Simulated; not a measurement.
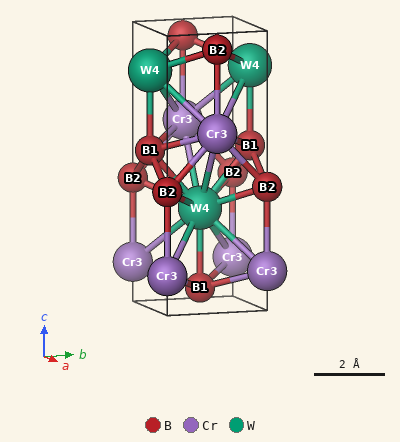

The structure (ball-and-stick view of the cell 2 times as large as that of the calculation, set on its symmetry axes, seen slightly off an axis; atoms are numbered from 1 in the order of the input). An atom can appear more than once, as a periodic image.

**Single-point calculation, with input and output: CrWB2**

CrWB2 (Amm2, 4 atoms in the cell), computed with DFT LDA, scalar-relativistic, plane waves, PAW, spin-polarised.

The structure derives from a Materials Project entry. Figures and captions count atoms from 1; the log counts them from 0 in places.

**Input**
```yaml
crystal:
  lattice:
    - [3.0014933839, 0.0, 0.0]
    - [0.0, 1.5289110568, 4.0832061337]
    - [0.0, -1.5289110568, 4.0832061337]
  atoms:
    - { symbol: B, position: [0.5, 0.56552675, 0.56552675] }
    - { symbol: B, position: [0.0, 0.44196061, 0.44196061] }
    - { symbol: Cr, position: [0.0, 0.14120491, 0.14120491], spin: 2.0 }
    - { symbol: W, position: [0.5, 0.85130673, 0.85130673] }
basis:
  ecutwfc: 420
  ecutrho_ratio: 4
kpoints:
  mp_grid: { grid: [12, 12, 12] }
hamiltonian:
  xc: lda
scf:
  occupations: { method: gaussian, width: 0.05 }
output:
  forces: true
  stress: true
  eigenvalues: true
  populations: true
magnetization:
  spin_polarized: true
```

Run on 4 threads of Arm Neoverse V2, 24 GiB of memory available, shared host.

Launch command:
```bash
dft run input.yaml --threads 4 --pin off --max-ram 9216MiB --backend cpu --events-out ev --progress --plain --runs-dir out
```

**What the program printed**
```
Engine: dft, aarch64-unknown-linux-gnu
Pseudopotentials: kind: paw
Pseudopotential: B, paw, valence charge 3, recommended cutoff 420 eV (normal), B.paw
Pseudopotential: Cr, paw, valence charge 14, recommended cutoff 420 eV (normal), Cr.paw
Pseudopotential: W, paw, valence charge 14, recommended cutoff 420 eV (normal), W.paw
Functional definition: SPW92
  exchange = slater_x
  correlation = pw_c
Crystal: 4 atoms, lattice volume = 37.476 Å³
Basis set: ecut = 420 eV, 739 PW (Γ)
Bands: 22, of which v1, the nominal top of the filled ones, is band 17 counted from 1 (16 counted from 0)
Symmetry: 4 space group operations
Space group: Amm2 (ITA 38), of the structure as read, at distance tolerance 3.3e-5 Å
Magnetic group: BNS 38.187 (UNI 285), of the structure as read, at distance tolerance 3.3e-5 Å
k-points: 301 of 1728 (time reversal used)
Non-local potential: B, projectors of the file, l = 0: 2, l = 1: 2, l = 2: 1
Non-local potential: Cr, projectors of the file, l = 0: 3, l = 1: 2, l = 2: 3, l = 3: 1
Non-local potential: W, projectors of the file, l = 0: 3, l = 1: 2, l = 2: 2, l = 3: 1
PAW form: soft (Blöchl's): semilocal exchange-correlation on the pseudo side does not see the compensation charge
PAW frozen core: B, regenerated for the run's functional, and the local potential with it (the file was generated under x = pbe(κ = 0.804, μ = 0.2195149727645171), c = pbe(β = 0.06672455060314922))
PAW frozen core: Cr, regenerated for the run's functional, and the local potential with it (the file was generated under x = pbe(κ = 0.804, μ = 0.2195149727645171), c = pbe(β = 0.06672455060314922))
PAW frozen core: W, regenerated for the run's functional, and the local potential with it (the file was generated under x = pbe(κ = 0.804, μ = 0.2195149727645171), c = pbe(β = 0.06672455060314922))
PAW one-centre angular grid: B, 110 points (default); XC on 64 Gauss nodes
PAW one-centre angular grid: Cr, 590 points (default); XC on 64 Gauss nodes
PAW one-centre angular grid: W, 590 points (default); XC on 64 Gauss nodes
Initial density: superposition of atomic densities (chi_scale 0.1, normalization cell)
Starting moments: Σ|m| = 2 μB on 1 of 4 sites
Initial wavefunctions: pseudopotential atomic-orbital guess
Functional: x = slater, c = lda
SCF iter   1: F=—  HF=-13759.512100 eV  |F-HF|=—  |Δ(HF+E_count)|=         —  Δρ=1.80e-1 (↑1.80e-1 ↓6.21e-2)  dr2=2.50e1  dr2_m=1.77e0  M=0.281 μB ∫|m|=0.416 μB  β_m=0.30  ethr=3.10e-3  ⟨swp⟩=6.0  Hψ=61578  notcnv=0
Mixer restart at iter 1: flushing history
preconditioner: auto → Kerker (q_TF=auto, 2.684 Å⁻¹)  [metal: Δε(μ)=0.002 eV  Ē_g=8.077 eV  σ=0.050 eV  W_gap=0.02  n_scr=12 (ndim 8)  ℏωp=25.7 eV  f_vac=0.000  D(μ)=1.96/eV (n_scr^D=22)]
spin=Collinear: Kerker preconditioning applied to the charge; magnetization (m = ρ↑ − ρ↓) channel mixes plain (no charge-response kernel on spin).
SCF iter   2: F=—  HF=-13755.879851 eV  |F-HF|=—  |Δ(HF+E_count)|=    3.63e0  Δρ=9.45e-2 (↑9.45e-2 ↓3.65e-2)  dr2=5.38e0  dr2_m=9.70e-1  M=0.230 μB ∫|m|=0.309 μB  β_m=0.42  ethr=3.10e-3  ⟨swp⟩=3.0  Hψ=32800  notcnv=0  defer=387
SCF iter   3: F=—  HF=-13754.169234 eV  |F-HF|=—  |Δ(HF+E_count)|=    1.71e0  Δρ=3.06e-2 (↑2.46e-2 ↓3.06e-2)  dr2=2.99e-1  dr2_m=1.85e-1  M=0.192 μB ∫|m|=0.234 μB  β_m=0.64  ethr=3.10e-3  ⟨swp⟩=2.7  Hψ=25774  notcnv=0  defer=358
SCF iter   4: F=—  HF=-13754.315350 eV  |F-HF|=—  |Δ(HF+E_count)|=   1.46e-1  Δρ=1.13e-2 (↑3.17e-3 ↓1.13e-2)  dr2=4.90e-2  dr2_m=1.47e-2  M=0.083 μB ∫|m|=0.101 μB  β_m=0.82  ethr=8.79e-4  ⟨swp⟩=2.2  Hψ=29408  notcnv=0  defer=344
SCF iter   5: F=—  HF=-13754.357186 eV  |F-HF|=—  |Δ(HF+E_count)|=   4.18e-2  Δρ=6.13e-3 (↑3.89e-3 ↓6.13e-3)  dr2=5.74e-2  dr2_m=4.88e-4  M=0.033 μB ∫|m|=0.038 μB  β_m=0.85  ethr=1.44e-4  ⟨swp⟩=2.2  Hψ=19624  notcnv=0  defer=344
SCF iter   6: F=—  HF=-13754.350839 eV  |F-HF|=—  |Δ(HF+E_count)|=   6.35e-3  Δρ=4.85e-3 (↑4.85e-3 ↓1.83e-3)  dr2=1.41e-2  dr2_m=1.12e-3  M=0.022 μB ∫|m|=0.027 μB  β_m=0.81  ethr=1.44e-4  ⟨swp⟩=2.9  Hψ=23866  notcnv=0  defer=346
SCF iter   7: F=—  HF=-13754.350584 eV  |F-HF|=—  |Δ(HF+E_count)|=   2.55e-4  Δρ=2.85e-3 (↑2.85e-3 ↓1.17e-3)  dr2=5.82e-3  dr2_m=2.90e-4  M=0.019 μB ∫|m|=0.022 μB  β_m=0.90  ethr=4.15e-5  ⟨swp⟩=2.0  Hψ=17921  notcnv=0  defer=348
SCF iter   8: F=—  HF=-13754.350285 eV  |F-HF|=—  |Δ(HF+E_count)|=   2.99e-4  Δρ=8.79e-4 (↑8.79e-4 ↓3.52e-4)  dr2=1.38e-4  dr2_m=1.25e-4  M=0.010 μB ∫|m|=0.011 μB  β_m=0.95  ethr=1.71e-5  ⟨swp⟩=2.1  Hψ=18233  notcnv=0  defer=348
SCF iter   9: F=—  HF=-13754.350269 eV  |F-HF|=—  |Δ(HF+E_count)|=   1.61e-5  Δρ=2.10e-4 (↑1.83e-4 ↓2.10e-4)  dr2=7.52e-5  dr2_m=7.55e-8  M=-0.000 μB ∫|m|=0.000 μB  β_m=0.98  ethr=4.06e-7  ⟨swp⟩=2.0  Hψ=17088  notcnv=0  defer=348
SCF iter  10: F=—  HF=-13754.350264 eV  |F-HF|=—  |Δ(HF+E_count)|=   4.63e-6  Δρ=3.06e-5 (↑2.46e-5 ↓3.06e-5)  dr2=7.73e-8  dr2_m=2.52e-7  M=0.000 μB ∫|m|=0.000 μB  β_m=0.99  ethr=2.21e-7  ⟨swp⟩=2.1  Hψ=16273  notcnv=0  defer=348
SCF iter  11: F=—  HF=-13754.350264 eV  |F-HF|=—  |Δ(HF+E_count)|=   5.83e-9  Δρ=4.73e-6 (↑3.90e-6 ↓4.73e-6)  dr2=3.55e-8  dr2_m=9.66e-11  M=0.000 μB ∫|m|=0.000 μB  β_m=0.96  ethr=2.27e-10  ⟨swp⟩=2.5  Hψ=23067  notcnv=0  defer=348
SCF iter  12: F=-13754.350264 eV  HF=-13754.350264 eV  |F-HF|=3.75e-10  |Δ(HF+E_count)|=   2.04e-9  Δρ=6.13e-7 (↑5.82e-7 ↓6.13e-7)  dr2=5.25e-10  dr2_m=1.40e-12  M=-0.000 μB ∫|m|=0.000 μB  ethr=1.04e-10  ⟨swp⟩=5.1  Hψ=45570  notcnv=0
SCF 1 converged in 12 iterations: F = -13754.350264 eV  dr2 = 5.25e-10
  greatest PAW one-centre occupation: 1.000 electrons in one spin orbital (limit 2), on the Cr atom at site 2 (counted from 0), in its partial waves of l = 0
```

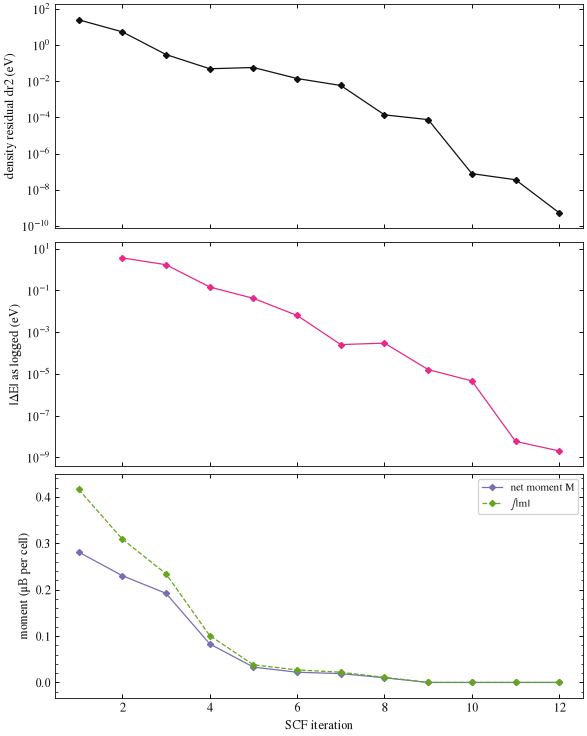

Convergence of the self-consistent field: density residual dr2, size of the energy change and magnetic moment against the SCF iteration. The residual falls almost steadily, with no more than small rises. The net moment goes from 0.3 to 0.0 μB per cell, and ∫|m| falls to zero.

```
WARN: the starting moments were not kept: the SCF closed with an absolute magnetisation of 1.7e-6 μB, where they sum to 2 μB in size (1 site). That is at most 0.1 of that sum. Measured as dr2_m measures the in/out step, that magnetisation stands 1.4e-12 eV from none, at or under the dr2_threshold of 1.0e-7 eV: it is no larger than a step whose dr2_m would equal this threshold. The system may hold no moment; this SCF shows only that its start led to no more than that. To try another start: raise the starting moments (crystal.atoms[].spin, magnetization.per_species, magnetization.initial_magnetization, or on a non-collinear deck that types none of these the spinor_matrix: blocks that start its atoms; where the total moment is fixed, keep their sum and leave initial_magnetization as it is; typed ones take the place of any that the run laid by itself, positive ones on a crystal's lanthanoids without a Hubbard term where scf.initial_density.shell_occupations: [] is typed) or, if the notice of its spin-set hold's release reads "site moments contracting" or "site moments show no strong build", lengthen the hold (scf.mixing.spin_hold: { on: { confirm: 4 } }). Each may lead to a state that holds a moment. A second SCF, from the converged charge density, with the starting moments and any scf.initial_density.shell_occupations laid on it anew, would have followed, and was not run: the deck does not ask for one (magnetization.retry_lost_moments is false, the default). To let it run, set magnetization.retry_lost_moments: true and run the deck again, where that key's refused combinations let it; where memory then withholds it, that run's warning says so.
SCF converged after 12 iterations
Magnetization: -0.0000 μB (17.0000 up, 17.0000 down)
Absolute magnetization: 0.0000 μB (∫|ρ↑−ρ↓|, with the PAW one-centre terms)
Spin contamination: 0.0000 ħ² per cell (⟨S²⟩ above its minimum at these occupations)
Per-site moments (μB) at R_I (Å): [(-8.793247310698073e-8, 0.7459874473904309), (-1.2762737950024747e-7, 0.7459874473904309), (-9.806822304302873e-7, 0.9197692981415216), (1.1416363839767794e-7, 0.9350091968648946)]
Free energy (F): -13754.350264 eV
Harris-Foulkes:  -13754.350264 eV  (|F-HF|=3.75e-10)
Internal energy: -13754.346533 eV  (E = F + TS)
E sigma→0 (E₀):  -13754.348398 eV
Entropy (-TS):   -0.003732 eV (-0.933 meV/atom)
Fermi energy:    19.742616 eV
--- Per-component energies (eV) ---
  E_band       = -197.797308
  E_kinetic    = 899.951040
  E_local      = -2000.413852  (includes V_loc(G=0)·N_el)
  E_nonlocal   = 112.103356
  E_hartree    = 832.853937
  E_xc         = -471.777007
  E_vxc        = -498.230805  (∫ρ·V_xc dr)
  E_paw        = -9595.944558  (= ΣΔE_a)
  E_vpaw       = -376.915012  (= ΣTr[D̂ρ^β])
  E_aug_tail   = 0.000282  (compensation charges beyond the density's cutoff)
  E_ewald      = -3531.859676
  E_core_change = 0.739946  (= ΣΔE_core)
  E_smearing   = -0.003732  (= −TS)
  E_closure    = 0.000000  (closes the sum)
  Σ components = -13754.350264   (vs F -13754.350264, Δ=0.00e0)
--- Forces (eV/Å), atoms counted from 1 ---
  atom   1  B      0.00000000     0.00000000    -0.04476499
  atom   2  B      0.00000000    -0.00000000     0.07151099
  atom   3  Cr     0.00000000    -0.00000000    -0.05973043
  atom   4  W      0.00000000     0.00000000     0.03296126
  max |Σ_I F_I| component: 2.32e-5 eV/Å
--- Stress (GPa, compression-positive) ---
      -10.492454       0.000000      -0.000000
        0.000000     -10.283036       0.000000
       -0.000000       0.000000      -9.997545
  P = ⅓ Tr σ = -10.2577 GPa (-102.577 kbar)
--- Band table (eV; the first three rows and the last of 602) ---
  k-point 0 ↑: bands = ["-54.4777", "-51.6235", "-23.3573", "-23.3415", "-23.2941", "-18.8137", "-18.6869", "-18.5759", "6.1456", "11.6447", "14.9286", "15.5577", "15.6900", "15.9389", "17.6278", "18.7770", "19.3467", "19.3878", "20.4545", "21.1386", "21.6273", "24.3537"]
  k-point 1 ↑: bands = ["-54.4766", "-51.6230", "-23.3640", "-23.3405", "-23.2932", "-18.8124", "-18.7111", "-18.5737", "6.2752", "11.7378", "14.4637", "15.2050", "15.9387", "16.4359", "17.7959", "18.7019", "18.7536", "19.3449", "20.3626", "21.5620", "21.8867", "23.9172"]
  k-point 2 ↑: bands = ["-54.4736", "-51.6219", "-23.3825", "-23.3377", "-23.2908", "-18.8115", "-18.7739", "-18.5679", "6.6435", "11.9720", "13.6155", "15.3586", "15.8566", "16.8028", "18.1387", "18.2189", "18.6872", "18.9537", "20.0895", "21.9153", "22.7068", "23.1417"]
  k-point 300 ↓: bands = ["-54.4574", "-51.6156", "-23.4133", "-23.3445", "-23.3320", "-18.9720", "-18.7802", "-18.6455", "9.7877", "9.7931", "13.9993", "14.7530", "16.1890", "16.9490", "16.9594", "17.4488", "18.7137", "19.3097", "19.7807", "20.2805", "20.7423", "23.1132"]
--- Löwdin populations: 4 sites ---
  site symbol       q [e]    m [muB]
     0      B      3.4862    -0.0000
     1      B      3.5210    -0.0000
     2     Cr     13.5548    -0.0000
     3      W     13.3210     0.0000
  spilling = 0.003440 (of n_electrons = 34.000000)
```

**File populations.tsv**
```
# site	symbol	l	j	q_up	q_dn
# orbitals = lowdin
# n_electrons = 34.000000
# spilling = 0.003440
0	B	0_2S	-	0.405554	0.405554
0	B	1_2P	-	1.337533	1.337533
1	B	0_2S	-	0.399510	0.399510
1	B	1_2P	-	1.361013	1.361013
2	Cr	0_3S	-	0.991605	0.991605
2	Cr	0_4S	-	0.184349	0.184349
2	Cr	1_3P	-	2.994081	2.994081
2	Cr	2_3D	-	2.607366	2.607367
3	W	0_5S	-	0.962146	0.962146
3	W	0_6S	-	0.240638	0.240638
3	W	1_5P	-	2.990500	2.990500
3	W	2_5D	-	2.467225	2.467225
```

**Key numbers**

```json
{"quantity": "outcome", "value": "converged"}
{"quantity": "space group (tolerance 0.01 Å)", "value": "Amm2 (38)"}
{"quantity": "electrons treated", "value": "34"}
{"quantity": "free energy", "value": "−13754.3503 eV"}
{"quantity": "Fermi energy", "value": "19.743 eV"}
{"quantity": "gap on the k-point mesh", "value": "none (metallic)"}
{"quantity": "net moment of the cell", "value": "0.00 μB"}
{"quantity": "integrated absolute moment", "value": "0.00 μB"}
{"quantity": "pressure", "value": "−10.26 GPa"}
{"quantity": "largest force (length of the vector)", "value": "0.072 eV/Å"}
{"quantity": "wall time", "value": "20 s (CPU time 78 s)"}
{"quantity": "peak memory", "value": "0.75 GiB"}
```

**Remarks**

Warnings of the run: some starting moments were not kept. Spin–orbit coupling is left out, which matters for W. The cell is under a tension of 10.3 GPa at this level, so it is not at its equilibrium volume.
